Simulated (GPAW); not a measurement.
Consider Li3Pb (I4/mmm).

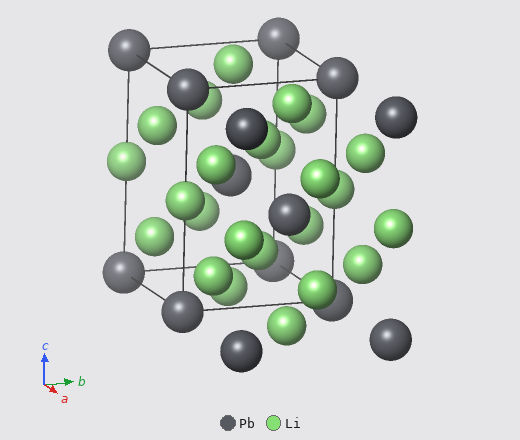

The structure (lead dark grey, lithium green). 2×1×1 conventional cells are drawn. Some periodic images of atoms are drawn too.

```xyz
4
Lattice="-2.3357 2.3357 3.3443 2.3357 -2.3357 3.3443 2.3357 2.3357 -3.3443" Properties=species:S:1:pos:R:3 pbc="T T T"
Pb    0.0000    0.0000    0.0000
Li    0.0000    0.0000    3.3443
Li    2.3357    0.0000    1.6721
Li    0.0000    2.3357    1.6721
```

Absorber: atom 2, with 8 Li at 2.87 Å, 4 Pb at 3.30 Å and 2 Pb at 3.34 Å (cube and octahedron, as in bcc, site symmetry 4/mmm). Method: GPAW, LDA, excited-electron core hole (neutral cell), 16-atom cell with 6.6 Å between holes, 4×4×4 k points, dipole transitions, Gaussian full width 0.9 eV up to 4 eV, rising linearly to 3.5 eV at 25 eV, without spin-orbit coupling.

Q: Predict the near-edge structure at the Li K edge.

Main maxima up to 24 eV above the zero (height): 1.7 eV (1.93), 3.0 eV (1.32), 4.6 eV (1.96), 10.3 eV (1.66) and 17.9 eV (0.89). A K edge sees empty p states on the absorber. The total-energy difference is 57.26 eV. One term is added: -3.34 eV, since the hole is spin-paired here and a spin-polarised one costs that much less in the free atom (computed apart). The photon energy is then 53.92 eV. The tabulated edge of the element is 54.7 eV. The functional leaves an error in such absolute values: in the free atom LDA prices this hole 1.0 eV below PBE (computed apart), and PBE is itself good to a few eV.

The Li K spectrum (energy from the lowest empty level; intensity scaled to a mean of 1 over the first 20 eV; polarised curves are means over the symmetry-equivalent atoms):

| E (eV) | isotropic | ε ⊥ c | ε ∥ c |
| --- | --- | --- | --- |
| -2.0 | 0.00 | 0.00 | 0.00 |
| -0.5 | 0.04 | 0.06 | 0.01 |
| 1.0 | 1.07 | 1.30 | 0.62 |
| 2.5 | 1.22 | 0.82 | 2.03 |
| 4.0 | 1.36 | 1.55 | 0.97 |
| 5.5 | 1.12 | 0.99 | 1.39 |
| 7.0 | 0.87 | 0.83 | 0.96 |
| 8.5 | 0.87 | 0.84 | 0.93 |
| 10.0 | 1.63 | 1.64 | 1.60 |
| 11.5 | 1.16 | 1.19 | 1.11 |
| 13.0 | 0.58 | 0.55 | 0.65 |
| 14.5 | 0.51 | 0.51 | 0.51 |
| 16.0 | 0.59 | 0.56 | 0.64 |
| 17.5 | 0.88 | 0.88 | 0.88 |
| 19.0 | 0.80 | 0.82 | 0.75 |
| 20.5 | 0.66 | 0.67 | 0.64 |
| 22.0 | 0.58 | 0.58 | 0.57 |
| 23.5 | 0.43 | 0.42 | 0.44 |
| 25.0 | 0.33 | 0.34 | 0.32 |
| 26.5 | 0.36 | 0.37 | 0.34 |
| 28.0 | 0.45 | 0.46 | 0.45 |
| 29.5 | 0.50 | 0.49 | 0.53 |
| 31.0 | 0.46 | 0.44 | 0.50 |

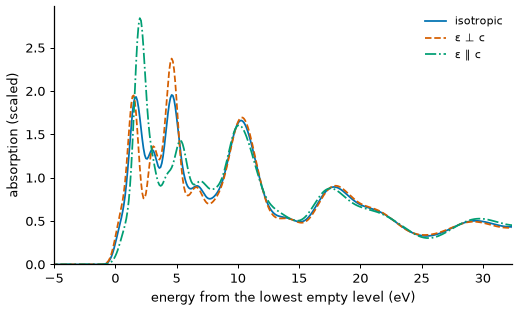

The Li K edge.

The crystal has 2 inequivalent Li sites and not all are shown here, while a measurement adds them all. The mesh is coarse (0.27 Å⁻¹ between points), so small maxima may be mesh ripples. Lifetime broadening is put in by hand, and intensities beyond about 20 eV depend on it and on the partial waves; weight that the partial waves miss at high energy is lost. The structure is a computed Materials Project entry and may be a hypothetical form.

Run times and hardware (GPAW, LDA, Li3Pb, cutoff 500 eV), all on 4 MPI ranks of Intel Xeon Platinum 8488C (Sapphire Rapids), shared host:

| run | atoms | k-mesh | spectrum's k-mesh | empty bands | core hole | wall time |
| --- | --- | --- | --- | --- | --- | --- |
| SCF | 4 | 8×8×8 | – | – | – | 9.6 s |
| core-level spectrum | 16 | 3×3×3 | 4×4×4 | 176 | XCH | 2 min |

[Banner, clock and machine lines of the logs are left out without a mark of their own.]

[Logs are printed without paths, hosts, clocks, repeated set-up lines and the standing remarks that a program may print on its own settings, such as how far it seeks lower states.]

[Hosts, paths, dates, database ids (printed as entryN), source tags and the programs' standing remarks are cut or masked in the printed files.]

[Lists of maxima count a maximum above −3 eV only where it reaches 4 % of the highest in the window and stands out from its surroundings by 2 % of it (1.5 % where it reaches 55 %); shoulders and weaker maxima are passed over, and of the rest the first, up to two pre-edge ones and the few strongest are named.]
